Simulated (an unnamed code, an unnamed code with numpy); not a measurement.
# RbBr: photoexcited carriers and the lattice, part 2 of 2

What does a dense electron–hole plasma do to the lattice of RbBr? The cell was relaxed beforehand at this level; its volume lies 11.1 % under that of the starting entry.

unnamed code; DFT LDA, scalar-relativistic, plane waves, PAW.

So far. Step 3 (Self-consistent run, excited electrons 0 e/cell): At this level the gap is 4.11 eV on the k-mesh of the self-consistent run, which can miss the band edges. Step 4 (Phonons, excited electrons 0 e/cell): On this path the spectrum ends at 130 cm⁻¹ (at Γ). No branch goes imaginary on this path. The relaxed cell has a = 3.968 Å (conventional setting).

## 5. Self-consistent run, excited carriers

The input, input.yaml:

```yaml
crystal:
  lattice:
    - [3.9675087242, 0.0, 0.0]
    - [0.0, 3.9675087242, 0.0]
    - [0.0, 0.0, 3.9675087242]
  atoms:
    - { symbol: Rb, position: [0.0, 0.0, 0.0] }
    - { symbol: Br, position: [0.5, 0.5, 0.5] }
kpoints:
  mp_grid: { grid: [8, 8, 8] }
hamiltonian:
  xc: lda
scf:
  occupations: { method: fermi_dirac, width: 0.05, conduction_electrons: 0.04 }
  n_extra_bands: 8
output:
  forces: true
  stress: true
  eigenvalues: true
  populations: true
```

On the command line:

```sh
$ dft run input.yaml --threads 4 --pin off --max-ram 8192MiB --backend cpu --events-out ev --progress --plain --runs-dir out
```

Numbers of over 12 decimals in the logs are rounded to 6 here.

The log of the run:

```text
[...]
Crystal: 2 atoms, lattice volume = 62.453 Å³
Basis set: ecut = 420 eV, 1213 PW (Γ)
Bands: 17, of which v1, the nominal top of the filled ones, is band 8 counted from 1 (7 counted from 0)
Symmetry: 48 space group operations
[...]
k-points: 35 of 512
[...]
k-point 1: bands = [... 4 lower, -5.3172, 2.8780, 3.2552, 3.2552, 8.0426, 8.7613, 9.0652, 13.5302, ... 5 higher]
  k-point 2: bands = [... 4 lower, -5.2891, 2.1285, 3.2035, 3.2035, 9.0305, 9.1410, 10.1532, 13.4040, ... 5 higher]
  k-point 34: bands = [... 4 lower, -5.6570, 1.7370, 1.7370, 1.7370, 11.8663, 11.8663, 11.8663, 13.2626, ... 5 higher]
--- Löwdin populations: 2 sites ---
  site symbol       q [e]
     0     Rb      8.3197
     1     Br      7.6033
  spilling = 0.004812 (of n_electrons = 16.000000)
[key lines of the parts left out:]
SCF converged after 7 iterations
Free energy (F): -5867.944392 eV
Fermi energy:    5.894150 (holes 3.426595, electrons 8.361706) eV
P = ⅓ Tr σ = 0.4722 GPa (4.722 kbar)
```

The job ended after 0.79 s (4 threads of Intel Xeon Platinum 8488C (Sapphire Rapids), shared host; peak memory 0.33 GiB).

## 6. Phonons, excited electrons 0.04 e/cell

input.yaml, the sections that differ from step 5:

```yaml
output:
  eigenvalues: true
phonons:
  method: fd
  supercell: [2, 2, 2]
  temperatures: { t_max: 1000, t_step: 50 }
  qpath:
    path:
      - [[0.0, 0.0, 0.0], [0.0, 0.5, 0.0], [0.5, 0.5, 0.0], [0.0, 0.0, 0.0], [0.5, 0.5, 0.5], [0.0, 0.5, 0.0]]
      - [[0.5, 0.5, 0.5], [0.5, 0.5, 0.0]]
    npoints: 10
# crystal, kpoints, hamiltonian, scf: as in step 5
```

The log of the run:

```text
[...]
Crystal: 2 atoms, lattice volume = 62.453 Å³
Basis set: ecut = 420 eV, 1213 PW (Γ)
Bands: 17, of which v1, the nominal top of the filled ones, is band 8 counted from 1 (7 counted from 0)
Symmetry: 48 space group operations
k-points: 35 of 512
[...]
SCF iter   1: F=—  HF=-5868.535625 eV  |F-HF|=—  |Δ(HF+E_count)|=         —  Δρ=3.33e-2  dr2=1.40e0  ethr=3.10e-3  ⟨swp⟩=9.2  Hψ=4097  notcnv=0
[...]
k-point 2: bands = [... 4 lower, -21.3197, -21.3197, -21.2883, -21.2883, -9.4912, -9.4912, -9.3735, -9.3735, ... 124 higher]
  k-point 9: bands = [... 4 lower, -21.3205, -21.3205, -21.3205, -21.3205, -9.3511, -9.3511, -9.3511, -9.3511, ... 124 higher]
[...]
ASR residual: 2.122e-3 → 0.000e0 eV/Å²; symmetrization residual: 5.571e-5 eV/Å²
  largest component of a force at the reference: 4.5e-29 eV/Å
  ASR residual per site (eV/Å²): 2.54e-4 2.12e-3
  Γ frequencies (cm⁻¹): 0.00 0.00 0.00 89.32 89.32 89.32
[...]
[key lines of the parts left out:]
SCF converged after 2 iterations
Free energy (F): -46943.555135 eV
Fermi energy:    5.894120 (holes 3.426533, electrons 8.361707) eV
```

Wall time 30 s (4 threads); peak memory 1.9 GiB.

## 7. Self-consistent run, excited carriers

input.yaml, the sections that differ from step 6:

```yaml
scf:
  occupations: { method: fermi_dirac, width: 0.05, conduction_electrons: 0.12 }
  n_extra_bands: 8
output:
  forces: true
  stress: true
  eigenvalues: true
  populations: true
# crystal, kpoints, hamiltonian: as in step 6
# phonons: removed
```

The log of the run:

```text
[...]
Crystal: 2 atoms, lattice volume = 62.453 Å³
Basis set: ecut = 420 eV, 1213 PW (Γ)
Bands: 17, of which v1, the nominal top of the filled ones, is band 8 counted from 1 (7 counted from 0)
Symmetry: 48 space group operations
[...]
k-points: 35 of 512
[...]
k-point 1: bands = [... 4 lower, -5.2481, 2.7739, 3.1428, 3.1428, 8.0188, 8.7600, 9.0596, 13.5480, ... 5 higher]
  k-point 2: bands = [... 4 lower, -5.2193, 2.0352, 3.0913, 3.0913, 9.0055, 9.1424, 10.1400, 13.4173, ... 5 higher]
  k-point 34: bands = [... 4 lower, -5.5898, 1.6433, 1.6433, 1.6433, 11.8519, 11.8519, 11.8519, 13.2485, ... 5 higher]
--- Löwdin populations: 2 sites ---
  site symbol       q [e]
     0     Rb      8.3565
     1     Br      7.5483
  spilling = 0.005949 (of n_electrons = 16.000000)
[key lines of the parts left out:]
SCF converged after 7 iterations
Free energy (F): -5867.527190 eV
Fermi energy:    5.973159 (holes 3.234100, electrons 8.712219) eV
P = ⅓ Tr σ = 1.0462 GPa (10.462 kbar)
```

The job ended after 0.97 s (4 threads; peak memory 0.32 GiB; 3 s of CPU time).

## 8. Phonons, excited electrons 0.12 e/cell

input.yaml, the sections that differ from step 7:

```yaml
output:
  eigenvalues: true
phonons:
  method: fd
  supercell: [2, 2, 2]
  temperatures: { t_max: 1000, t_step: 50 }
  qpath:
    path:
      - [[0.0, 0.0, 0.0], [0.0, 0.5, 0.0], [0.5, 0.5, 0.0], [0.0, 0.0, 0.0], [0.5, 0.5, 0.5], [0.0, 0.5, 0.0]]
      - [[0.5, 0.5, 0.5], [0.5, 0.5, 0.0]]
    npoints: 10
# crystal, kpoints, hamiltonian, scf: as in step 7
```

The log of the run:

```text
[...]
Crystal: 2 atoms, lattice volume = 62.453 Å³
Basis set: ecut = 420 eV, 1213 PW (Γ)
Bands: 17, of which v1, the nominal top of the filled ones, is band 8 counted from 1 (7 counted from 0)
Symmetry: 48 space group operations
k-points: 35 of 512
[...]
SCF iter   1: F=—  HF=-5868.209756 eV  |F-HF|=—  |Δ(HF+E_count)|=         —  Δρ=3.50e-2  dr2=1.62e0  ethr=3.10e-3  ⟨swp⟩=9.2  Hψ=4097  notcnv=0
[...]
k-point 2: bands = [... 4 lower, -21.2437, -21.2437, -21.2121, -21.2121, -9.6240, -9.6240, -9.5076, -9.5076, ... 124 higher]
  k-point 9: bands = [... 4 lower, -21.2446, -21.2446, -21.2446, -21.2446, -9.4867, -9.4867, -9.4867, -9.4867, ... 124 higher]
[...]
ASR residual: 2.084e-3 → 0.000e0 eV/Å²; symmetrization residual: 3.705e-5 eV/Å²
  largest component of a force at the reference: 9.2e-29 eV/Å
  ASR residual per site (eV/Å²): 3.04e-5 2.08e-3
  Γ frequencies (cm⁻¹): 0.00 0.00 0.00 92.12 92.12 92.12
[...]
[key lines of the parts left out:]
SCF converged after 2 iterations
Free energy (F): -46940.217521 eV
Fermi energy:    5.973153 (holes 3.234079, electrons 8.712227) eV
```

The job ended after 32 s (4 threads; peak memory 1.9 GiB).

No LO-TO term. Phonon branches along the path, in cm⁻¹:

| point | branch 1 | branch 2 | branch 3 | branch 4 | branch 5 | branch 6 |
| --- | --- | --- | --- | --- | --- | --- |
| Γ | 0 | 0 | 0 | 92 | 92 | 92 |
| X | 58 | 58 | 66 | 66 | 83 | 87 |
| M | 56 | 58 | 58 | 69 | 104 | 104 |
| Γ | 0 | 0 | 0 | 92 | 92 | 92 |
| R | 79 | 79 | 79 | 85 | 85 | 85 |
| X | 58 | 58 | 66 | 66 | 83 | 87 |
| jump to R | 79 | 79 | 79 | 85 | 85 | 85 |
| M | 56 | 58 | 58 | 69 | 104 | 104 |

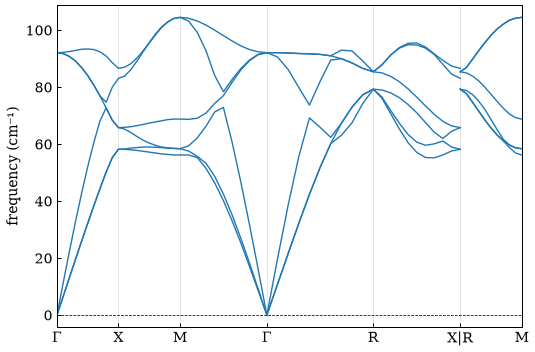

Phonon branches along the path.

The highest branch reaches 104 cm⁻¹ on this path, at M. No branch goes imaginary on this path.

## 9. Self-consistent run, excited carriers

input.yaml, the sections that differ from step 8:

```yaml
scf:
  occupations: { method: fermi_dirac, width: 0.05, conduction_electrons: 0.3 }
  n_extra_bands: 8
output:
  forces: true
  stress: true
  eigenvalues: true
  populations: true
# crystal, kpoints, hamiltonian: as in step 8
# phonons: removed
```

The log of the run:

```text
[...]
Crystal: 2 atoms, lattice volume = 62.453 Å³
Basis set: ecut = 420 eV, 1213 PW (Γ)
Bands: 17, of which v1, the nominal top of the filled ones, is band 8 counted from 1 (7 counted from 0)
Symmetry: 48 space group operations
[...]
k-points: 35 of 512
[...]
k-point 1: bands = [... 4 lower, -5.0816, 2.5225, 2.8718, 2.8718, 7.9688, 8.7621, 9.0521, 13.5908, ... 5 higher]
  k-point 2: bands = [... 4 lower, -5.0511, 1.8099, 2.8207, 2.8207, 8.9518, 9.1508, 10.1142, 13.4504, ... 5 higher]
  k-point 34: bands = [... 4 lower, -5.4274, 1.4171, 1.4171, 1.4171, 11.8231, 11.8231, 11.8231, 13.2178, ... 5 higher]
--- Löwdin populations: 2 sites ---
  site symbol       q [e]
     0     Rb      8.4163
     1     Br      7.4082
  spilling = 0.010968 (of n_electrons = 16.000000)
[key lines of the parts left out:]
SCF converged after 7 iterations
Free energy (F): -5866.479985 eV
Fermi energy:    5.940413 (holes 2.880254, electrons 9.000572) eV
P = ⅓ Tr σ = 1.6841 GPa (16.841 kbar)
```

The job ended after 0.81 s (4 threads; peak memory 0.33 GiB; 2.5 s of CPU time).

## 10. Phonons, excited electrons 0.3 e/cell

input.yaml, the sections that differ from step 9:

```yaml
output:
  eigenvalues: true
phonons:
  method: fd
  supercell: [2, 2, 2]
  temperatures: { t_max: 1000, t_step: 50 }
  qpath:
    path:
      - [[0.0, 0.0, 0.0], [0.0, 0.5, 0.0], [0.5, 0.5, 0.0], [0.0, 0.0, 0.0], [0.5, 0.5, 0.5], [0.0, 0.5, 0.0]]
      - [[0.5, 0.5, 0.5], [0.5, 0.5, 0.0]]
    npoints: 10
# crystal, kpoints, hamiltonian, scf: as in step 9
```

The log of the run:

```text
[...]
Crystal: 2 atoms, lattice volume = 62.453 Å³
Basis set: ecut = 420 eV, 1213 PW (Γ)
Bands: 17, of which v1, the nominal top of the filled ones, is band 8 counted from 1 (7 counted from 0)
Symmetry: 48 space group operations
k-points: 35 of 512
[...]
SCF iter   1: F=—  HF=-5867.412191 eV  |F-HF|=—  |Δ(HF+E_count)|=         —  Δρ=3.93e-2  dr2=2.22e0  ethr=3.10e-3  ⟨swp⟩=9.2  Hψ=4097  notcnv=0
[...]
k-point 2: bands = [... 4 lower, -21.0613, -21.0613, -21.0291, -21.0291, -9.9467, -9.9467, -9.8336, -9.8336, ... 124 higher]
  k-point 9: bands = [... 4 lower, -21.0622, -21.0622, -21.0622, -21.0622, -9.8157, -9.8157, -9.8157, -9.8157, ... 124 higher]
[...]
ASR residual: 2.009e-3 → 0.000e0 eV/Å²; symmetrization residual: 2.520e-5 eV/Å²
  largest component of a force at the reference: 4.0e-28 eV/Å
  ASR residual per site (eV/Å²): 1.00e-4 2.01e-3
  Γ frequencies (cm⁻¹): 0.00 0.00 0.00 98.12 98.12 98.12
[...]
[key lines of the parts left out:]
SCF converged after 2 iterations
Free energy (F): -46931.839883 eV
Fermi energy:    5.940403 (holes 2.880235, electrons 9.000571) eV
```

Run time: 31 s. Hardware: 4 threads; peak memory 1.9 GiB.

No LO-TO term. The phonon branches at the labelled points (cm⁻¹):

| point | branch 1 | branch 2 | branch 3 | branch 4 | branch 5 | branch 6 |
| --- | --- | --- | --- | --- | --- | --- |
| Γ | 0 | 0 | 0 | 98 | 98 | 98 |
| X | 52 | 60 | 60 | 70 | 70 | 82 |
| M | 43 | 43 | 61 | 80 | 105 | 105 |
| Γ | 0 | 0 | 0 | 98 | 98 | 98 |
| R | 81 | 81 | 81 | 82 | 82 | 82 |
| X | 52 | 60 | 60 | 70 | 70 | 82 |
| jump to R | 81 | 81 | 81 | 82 | 82 | 82 |
| M | 43 | 43 | 61 | 80 | 105 | 105 |

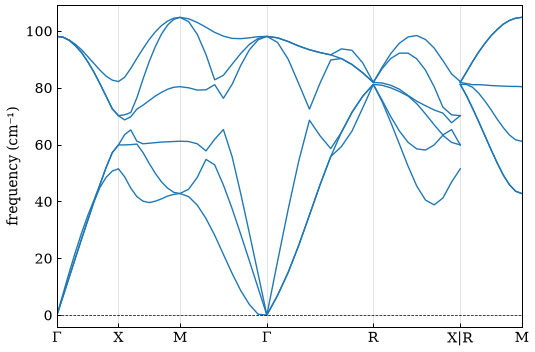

Phonon branches along the path.

On this path the spectrum ends at 105 cm⁻¹ (at M). No branch goes imaginary on this path.

## 11. The series

This step: DFT LDA, scalar-relativistic, plane waves, PAW (unnamed code with numpy post-processing).

At the cell of the ground state; adiabatic phonons, no LO-TO term. Series, by row:

| x electrons a cell held in the conduction bands (e/cell) | carriers (cm^-3) | pressure change (GPa) | gap between the band sets (eV) | Fermi level - valence top (eV) | largest force component (eV/Å) | highest Γ mode (cm⁻¹) | lowest optical Γ mode (cm⁻¹) | lowest mode off Γ (cm⁻¹) |
| --- | --- | --- | --- | --- | --- | --- | --- | --- |
| 0 | 0 | -0.002 | 4.112 | - | 0 | 88.6 | 88.6 | 53.7 |
| 0.04 | 6.40e20 | 0.475 | 4.157 | - | 0 | 89.3 | 89.3 | 53.9 |
| 0.12 | 1.92e21 | 1.049 | 4.256 | - | 0 | 92.1 | 92.1 | 56.2 |
| 0.3 | 4.80e21 | 1.687 | 4.503 | - | 0 | 98.1 | 98.1 | 42.8 |

Frequency against x electrons a cell held in the conduction bands:

| x electrons a cell held in the conduction bands (e/cell) | highest Γ mode (cm⁻¹) | lowest optical Γ mode (cm⁻¹) | lowest mode off Γ (cm⁻¹) |
| --- | --- | --- | --- |
| 0.000 | 88.6 | 88.6 | 53.7 |
| 0.040 | 89.3 | 89.3 | 53.9 |
| 0.120 | 92.1 | 92.1 | 56.2 |
| 0.300 | 98.1 | 98.1 | 42.8 |

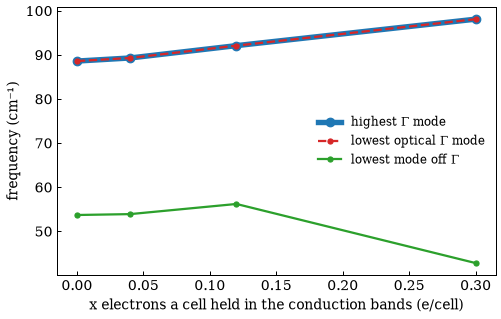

Frequency against x electrons a cell held in the conduction bands.

## 12. Results

| Property | Result |
| --- | --- |
| x electrons a cell held in the conduction bands (e/cell), first and last | 0 and 0.3 |
| carriers (cm^-3), first and last | 0 and 4.80e21 |
| pressure change (GPa), first and last | -0.002 and 1.687 |
| gap between the band sets (eV), first and last | 4.112 and 4.503 |
| highest Γ mode (cm⁻¹), first and last | 88.6 and 98.1 |
| lowest optical Γ mode (cm⁻¹), first and last | 88.6 and 98.1 |
| lowest mode off Γ (cm⁻¹), first and last | 53.7 and 42.8 |

With 0.3 excited electrons a cell the highest zone-centre frequency rises by 10.7 %. The highest zone-centre frequency goes from 89 to 98 cm⁻¹ at the last point. The lowest frequency off the zone centre on the q-mesh goes from 54 to 43 cm⁻¹ at the last point. At the last point the carriers raise the mean pressure on the clamped cell by 1.7 GPa. Frequencies are ranked by size, not followed by pattern, so where modes cross a single mode can soften far more than these figures show. The ions stay at their ground-state places. The gap column is the Kohn–Sham value and leaves out the change in screened exchange among the carriers. Electrons and holes keep separate Fermi levels, as after a light pulse and before recombination. Spin–orbit coupling is left out, which can shift and split bands of the heavier elements.

[Launcher and loader lines and one remark on files are left out of these logs.]

[Logs are printed without paths, hosts, clocks, repeated set-up lines and the standing remarks that a program may print on its own settings, such as how far it seeks lower states.]

[Hosts, paths, dates, database ids (printed as entryN), source tags and the programs' standing remarks are cut or masked in the printed files.]
